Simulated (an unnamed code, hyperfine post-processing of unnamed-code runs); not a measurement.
**1H NMR of paramagnetic Mn(OH)2**

Aim: the shifts that the unpaired electrons of Mn give to the NMR lines of 1H and 17O in Mn(OH)2 at 340 K.

Program: the unnamed code. Level of theory: DFT, PBEsol+U, plane-wave PAW, default files (PAW set soft_2), collinear spin, scalar-relativistic. Results are calculated unless marked as measured.

## Step 1: The structure

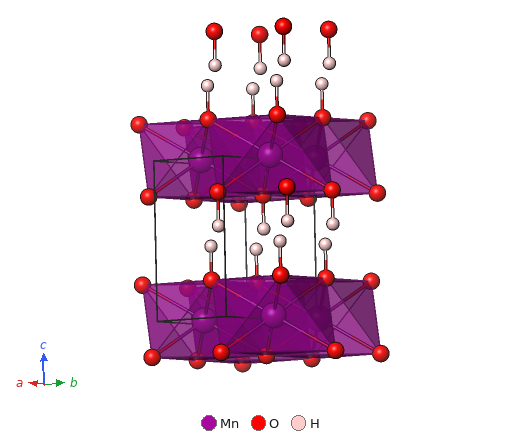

Start, viewed slightly off an axis; manganese purple, oxygen red, hydrogen pink. 1×2×2 cells are drawn. Some periodic images of atoms are drawn too.

The cell is a computed entry of the Materials Project; it need not be the form that is stable at ambient conditions. The run's cell holds 10 atoms, a multiple of the primitive cell, so that one ion can be reversed against another. The atoms were relaxed beforehand at this level of theory at fixed cell, with all moments parallel.

## Step 2: All moments parallel

With all Mn moments parallel, the spin density at each nucleus is that of the fully magnetised paramagnet. A Hubbard U holds the open shell closer to the ion than the plain functional does, which changes how much spin reaches the ligands.

input.yaml reads:

```yaml
crystal:
  lattice:
    - [-5.7411129, 3.31717326, 0.0]
    - [-2.87055645, -1.65858663, 0.0]
    - [-0.00866759, 0.0, 4.62648823]
  atoms:
    - { symbol: Mn, position: [0.0437714704, 0.0875429132, 0.0221062971], spin: 5.0 }
    - { symbol: Mn, position: [0.5437714704, 0.0875429132, 0.0221062971], spin: 5.0 }
    - { symbol: O, position: [0.3773622716, 0.7547245717, 0.7885307501] }
    - { symbol: O, position: [0.8773622716, 0.7547245717, 0.7885307501] }
    - { symbol: O, position: [0.2104633234, 0.4209266149, 0.255614967] }
    - { symbol: O, position: [0.7104633234, 0.4209266149, 0.255614967] }
    - { symbol: H, position: [0.3775640839, 0.7551283309, 0.5773668245] }
    - { symbol: H, position: [0.8775640839, 0.7551283309, 0.5773668245] }
    - { symbol: H, position: [0.2105459456, 0.4210917593, 0.4667771613] }
    - { symbol: H, position: [0.7105459456, 0.4210917593, 0.4667771613] }
magnetization:
  spin_polarized: true
kpoints:
  mp_grid: { grid: [4, 7, 5] }
scf:
  lower_state_search: "off"
  occupations: { method: fermi_dirac, width: 0.02 }
hamiltonian:
  xc: pbesol
  hubbard: [{ species: Mn, l: d, u_eff: 3.9 }]
output:
  efg:
    contact_densities: true
    quadrupole_moments_barn: { Mn: 0.33, O: -0.02558, H: 0.00285783 }
  forces: false
  write_density: true
  write_potential: true
  elf: true
  volumetric_format: npy
```

Started as:

```console
$ dft run input.yaml --threads 4 --pin off --max-ram 8192MiB --backend cpu --events-out ev --progress --plain --runs-dir out
```

Numbers of over 12 decimals in the logs are rounded to 6 here.

The program printed:

```text
[a pick of lines, long numbers rounded; other set-up, energy and force rows are left out]
Functional definition: PBEsol
Crystal: 10 atoms, lattice volume = 88.108 Å³
Basis set: ecut = 420 eV, 1755 PW (Γ)
Symmetry: 2 space group operations
Magnetic group: BNS 8.32 (UNI 39), of the structure as read, at distance tolerance 4.4e-5 Å
k-points: 71 of 140 (time reversal used)
Functional: x = pbesol(κ = 0.804, μ = 0.123457), c = pbesol(β = 0.046)
SCF iter   1: F=—  HF=-10053.117429 eV  |F-HF|=—  |Δ(HF+E_count)|=         —  Δρ=1.07e-1 (↑1.04e-1 ↓1.07e-1)  dr2=3.99e1  dr2_m=5.13e-1  M=9.996 μB ∫|m|=9.996 μB  β_m=0.30  ethr=3.10e-3  ⟨swp⟩=5.9  Hψ=23589  notcnv=0  defer=10
preconditioner: auto → Resta (q_TF=auto, 2.545 Å⁻¹)  ε∞=4.3  [insulator: Δε(μ)=0.119 eV  Ē_g=14.158 eV  σ=0.020 eV  W_gap=0.88  n_scr=20 (ndim 8)  ℏωp=25.6 eV  f_vac=0.000  D(μ)=0.19/eV (n_scr^D=0)  ε∞_Penn≈4.3]
SCF iter   2: F=—  HF=-10045.404258 eV  |F-HF|=—  |Δ(HF+E_count)|=    7.71e0  Δρ=4.52e-2 (↑4.52e-2 ↓3.06e-2)  dr2=7.18e0  dr2_m=8.81e-2  M=10.000 μB ∫|m|=10.000 μB  β_m=0.30  ethr=3.10e-3  ⟨swp⟩=3.1  Hψ=13849  notcnv=0  defer=935
SCF iter   3: F=—  HF=-10044.036717 eV  |F-HF|=—  |Δ(HF+E_count)|=    1.37e0  Δρ=2.61e-2 (↑2.61e-2 ↓2.15e-2)  dr2=3.14e0  dr2_m=1.93e-2  M=10.000 μB ∫|m|=10.000 μB  β_m=0.56  ethr=3.10e-3  ⟨swp⟩=2.7  Hψ=9807  notcnv=0  defer=924
SCF iter   4: F=—  HF=-10043.071684 eV  |F-HF|=—  |Δ(HF+E_count)|=   9.65e-1  Δρ=6.95e-3 (↑6.95e-3 ↓6.69e-3)  dr2=1.77e-1  dr2_m=1.87e-3  M=10.000 μB ∫|m|=10.000 μB  β_m=0.65  ethr=3.10e-3  ⟨swp⟩=3.4  Hψ=11346  notcnv=0  defer=892
SCF iter   5: F=—  HF=-10043.078488 eV  |F-HF|=—  |Δ(HF+E_count)|=   6.80e-3  Δρ=3.67e-3 (↑3.67e-3 ↓2.91e-3)  dr2=2.46e-2  dr2_m=1.07e-3  M=10.000 μB ∫|m|=10.000 μB  β_m=0.76  ethr=3.05e-4  ⟨swp⟩=2.8  Hψ=10839  notcnv=0  defer=795
SCF iter   6: F=—  HF=-10043.083644 eV  |F-HF|=—  |Δ(HF+E_count)|=   5.16e-3  Δρ=1.99e-3 (↑1.99e-3 ↓1.50e-3)  dr2=6.25e-3  dr2_m=1.74e-4  M=10.000 μB ∫|m|=10.000 μB  β_m=0.67  ethr=4.25e-5  ⟨swp⟩=2.9  Hψ=10846  notcnv=0  defer=795
SCF iter   7: F=—  HF=-10043.083031 eV  |F-HF|=—  |Δ(HF+E_count)|=   6.12e-4  Δρ=4.79e-4 (↑4.79e-4 ↓3.24e-4)  dr2=3.00e-4  dr2_m=5.56e-5  M=10.000 μB ∫|m|=10.000 μB  β_m=0.84  ethr=1.08e-5  ⟨swp⟩=2.1  Hψ=9413  notcnv=0  defer=795
SCF iter   8: F=—  HF=-10043.083498 eV  |F-HF|=—  |Δ(HF+E_count)|=   4.67e-4  Δρ=1.66e-4 (↑1.66e-4 ↓1.60e-4)  dr2=5.35e-5  dr2_m=5.68e-6  M=10.000 μB ∫|m|=10.000 μB  β_m=0.76  ethr=5.17e-7  ⟨swp⟩=2.5  Hψ=10700  notcnv=0  defer=795
SCF iter   9: F=—  HF=-10043.083480 eV  |F-HF|=—  |Δ(HF+E_count)|=   1.86e-5  Δρ=5.77e-5 (↑5.77e-5 ↓5.47e-5)  dr2=6.31e-6  dr2_m=8.21e-7  M=10.000 μB ∫|m|=10.000 μB  β_m=0.81  ethr=9.23e-8  ⟨swp⟩=2.0  Hψ=8380  notcnv=0  defer=795
SCF iter  10: F=—  HF=-10043.083483 eV  |F-HF|=—  |Δ(HF+E_count)|=   3.52e-6  Δρ=2.33e-5 (↑2.33e-5 ↓1.96e-5)  dr2=1.54e-6  dr2_m=2.32e-8  M=10.000 μB ∫|m|=10.000 μB  β_m=0.82  ethr=1.09e-8  ⟨swp⟩=2.4  Hψ=8905  notcnv=0  defer=795
SCF iter  11: F=—  HF=-10043.083484 eV  |F-HF|=—  |Δ(HF+E_count)|=   8.85e-7  Δρ=5.75e-6 (↑5.75e-6 ↓5.22e-6)  dr2=1.36e-7  dr2_m=7.27e-10  M=10.000 μB ∫|m|=10.000 μB  β_m=0.91  ethr=2.65e-9  ⟨swp⟩=2.0  Hψ=7921  notcnv=0  defer=795
SCF iter  12: F=-10043.083484 eV  HF=-10043.083484 eV  |F-HF|=1.25e-9  |Δ(HF+E_count)|=   1.53e-7  Δρ=1.77e-6 (↑1.77e-6 ↓1.44e-6)  dr2=6.81e-9  dr2_m=4.79e-10  M=10.000 μB ∫|m|=10.000 μB  ethr=1.72e-10  ⟨swp⟩=9.5  Hψ=25041  notcnv=0
SCF 1 converged in 12 iterations: F = -10043.083484 eV  dr2 = 6.81e-9
SCF converged after 12 iterations
Magnetization: 10.0000 μB (34.0000 up, 24.0000 down)
Absolute magnetization: 10.0000 μB (∫|ρ↑−ρ↓|, with the PAW one-centre terms)
Per-site moments (μB) at R_I (Å): [(4.264024, 0.906231), (4.264024, 0.906231), (0.028043, 0.402991), (0.028043, 0.402991), (0.028044, 0.402989), (0.028044, 0.402989), (0.0033437, 0.402991), (0.0033437, 0.402991), (0.00334425, 0.402989), (0.00334425, 0.402989)]
Free energy (F): -10043.083484 eV
Fermi energy:    7.285262 eV
--- PAW observables at the nuclei: V_zz in 10²¹ V/m², potentials from the cell's mean, atoms counted from 1 ---
  atom   1  Mn V_zz =    +1.964522   η = 0.0136   by run symmetry: allowed   C_q = +15.6756 MHz
            electrostatic potential = -3026.297417 V   contact ρ = 87573.651921 e/Å³   contact ρ_s (e/Å³): all electrons -4.377464, valence +5.597126
  atom   2  Mn V_zz =    +1.964522   η = 0.0136   by run symmetry: allowed   C_q = +15.6756 MHz
            electrostatic potential = -3026.297417 V   contact ρ = 87573.651921 e/Å³   contact ρ_s (e/Å³): all electrons -4.377464, valence +5.597126
  atom   3  O  V_zz =   +11.297555   η = 0.0009   by run symmetry: allowed   C_q = -6.9878 MHz
            electrostatic potential = -620.295222 V   contact ρ = 2142.157708 e/Å³   contact ρ_s (e/Å³): all electrons +1.266357, valence +1.336569
  atom   4  O  V_zz =   +11.297555   η = 0.0009   by run symmetry: allowed   C_q = -6.9878 MHz
            electrostatic potential = -620.295222 V   contact ρ = 2142.157708 e/Å³   contact ρ_s (e/Å³): all electrons +1.266357, valence +1.336569
  atom   5  O  V_zz =   +11.295630   η = 0.0035   by run symmetry: allowed   C_q = -6.9866 MHz
            electrostatic potential = -620.294541 V   contact ρ = 2142.157335 e/Å³   contact ρ_s (e/Å³): all electrons +1.266291, valence +1.336517
  atom   6  O  V_zz =   +11.295630   η = 0.0035   by run symmetry: allowed   C_q = -6.9866 MHz
            electrostatic potential = -620.294541 V   contact ρ = 2142.157335 e/Å³   contact ρ_s (e/Å³): all electrons +1.266291, valence +1.336517
  atom   7  H  V_zz =    +4.055260   η = 0.0001   by run symmetry: allowed   C_q = +0.2802 MHz
            electrostatic potential = -38.375523 V   contact ρ = 2.931611 e/Å³   contact ρ_s (e/Å³): all electrons +0.027045, valence +0.027040
  atom   8  H  V_zz =    +4.055260   η = 0.0001   by run symmetry: allowed   C_q = +0.2802 MHz
            electrostatic potential = -38.375523 V   contact ρ = 2.931611 e/Å³   contact ρ_s (e/Å³): all electrons +0.027045, valence +0.027040
  atom   9  H  V_zz =    +4.055203   η = 0.0005   by run symmetry: allowed   C_q = +0.2802 MHz
            electrostatic potential = -38.374993 V   contact ρ = 2.931592 e/Å³   contact ρ_s (e/Å³): all electrons +0.027049, valence +0.027044
  atom  10  H  V_zz =    +4.055203   η = 0.0005   by run symmetry: allowed   C_q = +0.2802 MHz
            electrostatic potential = -38.374993 V   contact ρ = 2.931592 e/Å³   contact ρ_s (e/Å³): all electrons +0.027049, valence +0.027044
--- Band table (eV; the first three rows and the last of 142) ---
  k-point 0 ↑: bands = ["-73.6085", "-73.6068", "-42.5244", "-42.5204", "-42.4936", "-42.4734", "-42.4670", "-42.4664", "-13.4542", "-12.7380", "-12.5470", "-12.2201", "-2.3654", "-0.6715", "-0.6586", "0.5479", "1.1196", "1.1243", "1.2138", "1.6252", "2.5382", "2.9601", "3.0763", "3.1256", "3.1266", "3.4062", "3.4881", "3.8690", "4.3086", "4.3098", "4.9614", "6.3345", "6.3367", "6.4834", "8.0078", "11.8542", "12.2658", "13.8566", "14.5477", "16.3737", "16.7228", "17.6066", "18.3772", "19.8517"]
  k-point 1 ↑: bands = ["-73.6085", "-73.6068", "-42.5244", "-42.5205", "-42.4936", "-42.4734", "-42.4670", "-42.4664", "-13.3551", "-12.7511", "-12.5267", "-12.3508", "-2.1157", "-1.0453", "-0.6360", "0.8021", "0.8904", "1.1397", "1.1437", "1.5505", "2.5812", "2.9986", "3.1185", "3.1194", "3.2223", "3.3917", "3.4885", "3.8637", "4.2291", "4.2329", "5.0443", "6.3796", "6.4134", "6.4137", "8.5655", "11.9714", "12.2774", "13.6156", "14.7577", "15.9468", "16.0166", "17.6098", "19.0458", "19.2853"]
  k-point 2 ↑: bands = ["-73.6086", "-73.6068", "-42.5245", "-42.5205", "-42.4936", "-42.4734", "-42.4670", "-42.4664", "-13.0973", "-12.7679", "-12.6587", "-12.4978", "-1.5225", "-1.3648", "-0.7427", "-0.0136", "1.1733", "1.1761", "1.2897", "1.4487", "2.7088", "3.0626", "3.1078", "3.1088", "3.3675", "3.4541", "3.4897", "3.8422", "4.1075", "4.1149", "5.1304", "6.1991", "6.5304", "6.5325", "9.7604", "11.6833", "12.5195", "13.0748", "15.1973", "15.7379", "15.9854", "16.6236", "17.5288", "19.4608"]
  k-point 70 ↓: bands = ["-68.5952", "-68.5946", "-37.6057", "-37.6045", "-37.5645", "-37.5627", "-37.5535", "-37.5457", "-12.7137", "-12.5182", "-12.3510", "-12.2721", "-0.8010", "-0.4452", "-0.1074", "0.1680", "2.0995", "2.4029", "2.8151", "2.8676", "2.9764", "3.2587", "3.6691", "3.8219", "10.8481", "11.0263", "11.3023", "11.3520", "11.4334", "11.4871", "11.8938", "12.0414", "12.1650", "12.2345", "12.9445", "13.8511", "14.7876", "15.1348", "15.5337", "16.2110", "16.4241", "17.0212", "18.5291", "19.2038"]
Occupation matrices written to <dir>
```

Wall time 17 s (4 threads of Arm Neoverse V2, shared host); peak memory 0.72 GiB; 66 s of CPU time.

The cell holds 10.00 μB on 2 Mn, so S = 2.50. The contact field is B = (2μ₀/3) μB ρ_s, 7.769 T for 1 e/Å³, and A_iso = γB/(2πS) sums over all ions. The valence part leaves out the polarisation of the shells that the files keep in the core (H has none; for Li and Na most or all inner electrons count as valence):

| site | atom | atoms in cell | links to Mn | field (T) | valence part (T) | A_iso (MHz) |
| --- | --- | --- | --- | --- | --- | --- |
| H | 7 | 4 | 3 Mn through links of 119° (3) | 0.210 | 0.210 | 3.58 |
| O | 3 | 4 | bonded to 3 Mn at 2.20 Å | 9.84 | 10.4 | -22.7 |

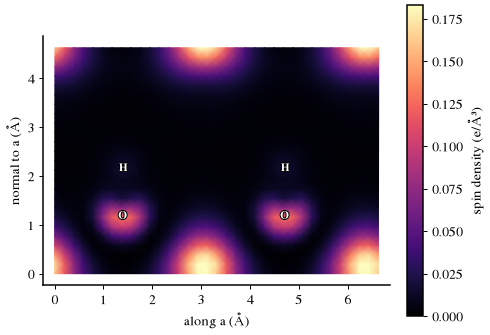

Spin density in the ac plane at fractional y = 0.421, with atoms of O and H within 0.2 Å of it.

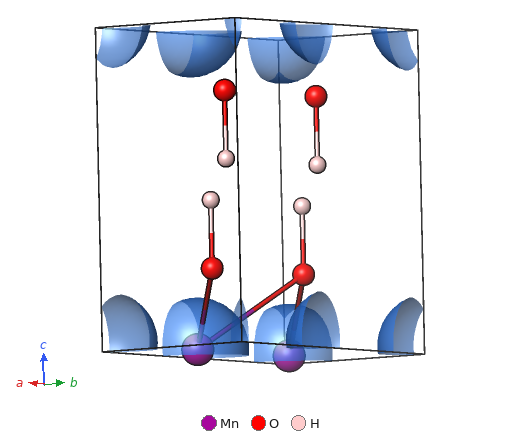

Surface of spin density = 0.61 e/Å³, which holds about 70 % of the integral of its size.

## Step 3: One ion reversed at a time

Above the ordering point the moments are not free: their couplings set the Weiss constant, which scales every shift. Reversing one ion measures these couplings, and shows at once how much of each shift that ion sends.

input.yaml, as its differences from that of step 2:

```diff
@@ -6,4 +6,4 @@
   atoms:
-    - { symbol: Mn, position: [0.0437714704, 0.0875429132, 0.0221062971], spin: 5.0 }
-    - { symbol: Mn, position: [0.5437714704, 0.0875429132, 0.0221062971], spin: 5.0 }
+    - { symbol: Mn, position: [0.0437714704, 0.0875429132, 0.0221062971], spin: -4.3 }
+    - { symbol: Mn, position: [0.5437714704, 0.0875429132, 0.0221062971], spin: 4.3 }
     - { symbol: O, position: [0.3773622716, 0.7547245717, 0.7885307501] }
@@ -31,5 +31 @@
   forces: false
-  write_density: true
-  write_potential: true
-  elf: true
-  volumetric_format: npy
```

The program printed:

```text
[a pick of lines, long numbers rounded; other set-up, energy and force rows are left out]
[...]
atom   1  Mn V_zz =    +1.983583   η = 0.0130   by run symmetry: allowed   C_q = +15.8277 MHz
[...]
atom   2  Mn V_zz =    +1.983613   η = 0.0130   by run symmetry: allowed   C_q = +15.8280 MHz
[...]
atom   3  O  V_zz =   +11.268259   η = 0.0025   by run symmetry: allowed   C_q = -6.9697 MHz
[...]
atom   4  O  V_zz =   +11.268232   η = 0.0025   by run symmetry: allowed   C_q = -6.9696 MHz
[...]
atom   5  O  V_zz =   +11.266354   η = 0.0048   by run symmetry: allowed   C_q = -6.9685 MHz
[...]
atom   6  O  V_zz =   +11.266319   η = 0.0048   by run symmetry: allowed   C_q = -6.9685 MHz
[...]
atom   7  H  V_zz =    +4.054990   η = 0.0001   by run symmetry: allowed   C_q = +0.2802 MHz
[...]
atom   8  H  V_zz =    +4.054998   η = 0.0001   by run symmetry: allowed   C_q = +0.2802 MHz
[...]
atom   9  H  V_zz =    +4.054870   η = 0.0006   by run symmetry: allowed   C_q = +0.2802 MHz
[...]
atom  10  H  V_zz =    +4.054879   η = 0.0006   by run symmetry: allowed   C_q = +0.2802 MHz
[...]
Occupation matrices written to <dir>
```

The job ended after 15 s (4 threads; peak memory 0.74 GiB).

The parallel state has -10043.0835 eV at zero smearing. Each flip reverses one ion with all its periodic images. It gives an energy and, by half the change of the contact field, the share of that set of ions in each shift at 340 K (ppm; atoms of one site can get unlike shares):

| atom reversed | energy (eV) | change (meV) | H | O |
| --- | --- | --- | --- | --- |
| Mn1 | -10043.0959 | -12.4 | 321 / 322 / 647 / 648 | 15900 / 29400 |

In mean-field theory Θ = ΔE (S + 1) / (6 S k_B): Θ = -34 K. Couplings between an ion and its own images are missing, and in this cell images lie no farther than 1.2 times the shortest distance between magnetic ions, so couplings that may matter are lost and this Θ is not relied on. Θ = 0 is used for the shifts.

## Step 4: Other levels of theory

Spin transfer to the ligands hangs on how far the functional delocalises the open shell, so other levels show how much the fields depend on it.

Contact fields (T) with all moments parallel; times on 4 threads of Arm Neoverse V2, shared host. Each level takes the cutoff that its files ask for.

| level | moment (μB) | time | H | O |
| --- | --- | --- | --- | --- |
| PBEsol +U Mn 3.9 eV | 10.00 | 17 s | 0.210 | 9.84 |
| r2SCAN +U Mn 1 eV | 10.00 | 47 s | 0.230 | 12.4 |
| LDA +U Mn 3.9 eV | 10.00 | 19 s | 0.195 | 9.47 |

## Step 5: Scaling to the paramagnet

The shift is δ = B · g μB (S + 1) / (3 k_B (T − Θ)) with g = 2; at 340 K and Θ = 0 K one tesla gives 4610 ppm. The anisotropy is a sum over point dipoles on the Mn ions, scaled alike; on atoms bound to Mn, spin in their own p shell adds an anisotropy that this leaves out.

```csv
site,nucleus,δ_iso (ppm),with the calculated Θ,reduced anisotropy (ppm),asymmetry
H,1H,969,882,2830,0.00
O,17O,45400,41300,-1430,0.01
```

The reduced anisotropy is δ_zz − δ_iso, with zz the principal value farthest from δ_iso. The Weiss constant adds its own doubt: exchange couplings from semilocal functionals with a U can miss even their sign, and a Θ lower by 100 K would lower every shift by 23 %.

1H MAS at 2.35 T (100.1 MHz), 40 kHz, 340 K; contact and dipolar shift alone, no orbital or quadrupolar part; lines under 1.5 % of the strongest are left out. NMR lines, with heights relative to the strongest:

| position (ppm) | label | intensity |
| --- | --- | --- |
| -1030.2 | H -5 | 5.5 |
| -630.5 | H -4 | 27 |
| -230.7 | H -3 | 91 |
| 169.1 | H -2 | 100 |
| 568.8 | H -1 | 58 |
| 968.6 | H centre | 22 |
| 1368.4 | H +1 | 36 |
| 1768.2 | H +2 | 41 |
| 2167.9 | H +3 | 18 |
| 2567.7 | H +4 | 40 |
| 2967.5 | H +5 | 29 |
| 3367.2 | H +6 | 19 |
| 3767.0 | H +7 | 8.1 |
| 4166.8 | H +8 | 2.9 |

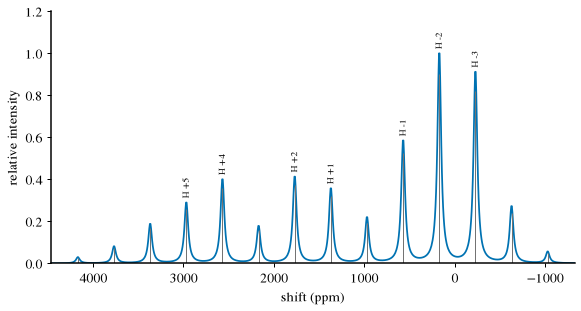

The NMR spectrum, broadened with Lorentzians of width 50 ppm; bars mark the lines.

## Step 6: What came out

| Item | Value |
| --- | --- |
| spin of Mn | 2.50 |
| Weiss constant, mean field (rough, not used) | -34 K |
| 1H contact shift at 340 K, Θ = 0 K | 969 ppm |
| 17O contact shift at 340 K, Θ = 0 K | 45400 ppm |

At 340 K the Mn moments shift 1H on H by 969 ppm and 17O on O by 45400 ppm, scaled with a pure Curie law. No measured Weiss constant is at hand, and the one from single flips is too rough to scale with, so the shifts are given for a pure Curie law; each 30 K of Θ would move them by about 9 %. The flip reverses only 4 of the 6 nearest couplings; if all are alike and farther ones are small, Θ would be near -50 K, and at 340 K every shift would be 0.87 times the value at Θ = 0. The calculated Θ of -34 K would multiply them by 0.91. Over the levels shown that keep the moment, the field at H runs from 0.195 T (LDA +U Mn 3.9 eV) to 0.230 T (r2SCAN +U Mn 1 eV). 2 further runs of this session (trial settings, or flips that did not finish) are not shown. All this holds only well above the ordering temperature and the strongest exchange, neither of which is computed. The orbital (chemical) shift and the pseudocontact shift from g anisotropy are not included. For anions bound to the magnetic ion the point-dipole anisotropy lacks the spin in their own p orbitals, and their lines are broad and relax fast. The dipole sum is for a spherical crystallite; bulk susceptibility, which broadens real lines, and quadrupolar couplings are left out.

[Logs are printed without paths, hosts, clocks, repeated set-up lines and the standing remarks that a program may print on its own settings, such as how far it seeks lower states.]

[Hosts, paths, dates, database ids (printed as entryN), source tags and the programs' standing remarks are cut or masked in the printed files.]
